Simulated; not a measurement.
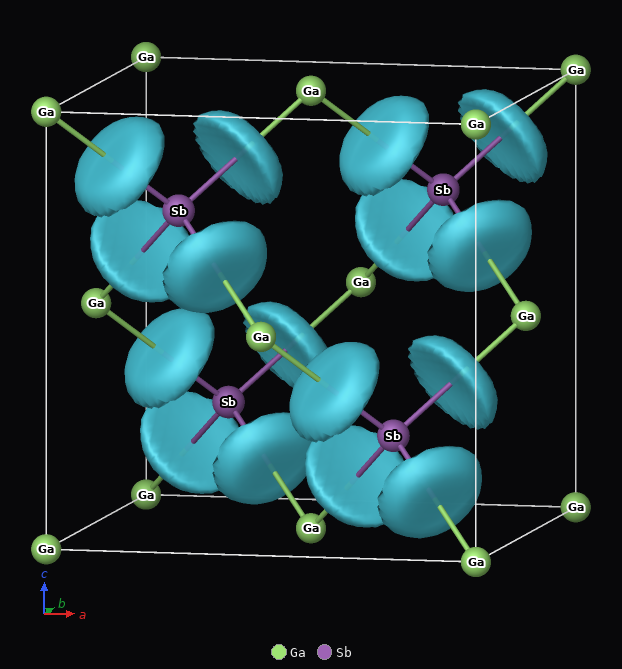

*GaSb. Isosurface of the electron localisation function at 0.6 (cyan), seen slightly off an axis. Only the valence region is drawn (cores and ρ < 0.01 e/Å³ removed). Sticks mark near contacts.*

Space group F-43m; changed on purpose from its base cell (volume × 1.10); computed pressure about −3 GPa in this cell.

Method: DFT PBE, scalar-relativistic, plane waves, PAW.

In a PAW calculation such maps are meaningful between the atoms, not at the nuclei.

Input

```
crystal:
  lattice:
    - [0.0, 3.2072123895, 3.2072123895]
    - [3.2072123895, 0.0, 3.2072123895]
    - [3.2072123895, 3.2072123895, 0.0]
  atoms:
    - { symbol: Ga, position: [0.0, 0.0, 0.0] }
    - { symbol: Sb, position: [0.25, 0.25, 0.25] }
basis:
  ecutwfc: 420
kpoints:
  mp_grid: { grid: [12, 12, 12] }
hamiltonian:
  xc: pbe
scf:
  occupations: { method: gaussian, width: 0.1 }
output:
  forces: true
  stress: true
  eigenvalues: true
  write_density: true
  write_potential: true
  elf: true
  volumetric_format: npy
```

Command:

```sh
dft run input.yaml --threads 1 --pin off --max-ram 2560MiB --backend cpu --events-out ev --progress --plain --runs-dir out
```

Below, planes, directions and counts refer to the conventional cell (a = 6.41 Å, b = 6.41 Å, c = 6.41 Å, α = 90.00°, β = 90.00°, γ = 90.00°).

Describe the localisation domains.

The ELF exceeds this value in 16 regions between bonded Ga–Sb atoms, counted in one cell of 8 atoms. Any copies at cell faces, edges or corners count once. Profiles from the grid: Ga–Sb (2.78 Å): the ELF peaks at about 0.70 between the atoms.

Metal or insulator at this level of theory?

It is metallic or semimetallic at this level of theory: no gap opens.

Time and hardware: the PBE single point behind this (2 atoms in its input) took 7.4 s of wall time on one thread of Intel Xeon Platinum 8488C (Sapphire Rapids). The host was shared with other jobs. The program was a development build.
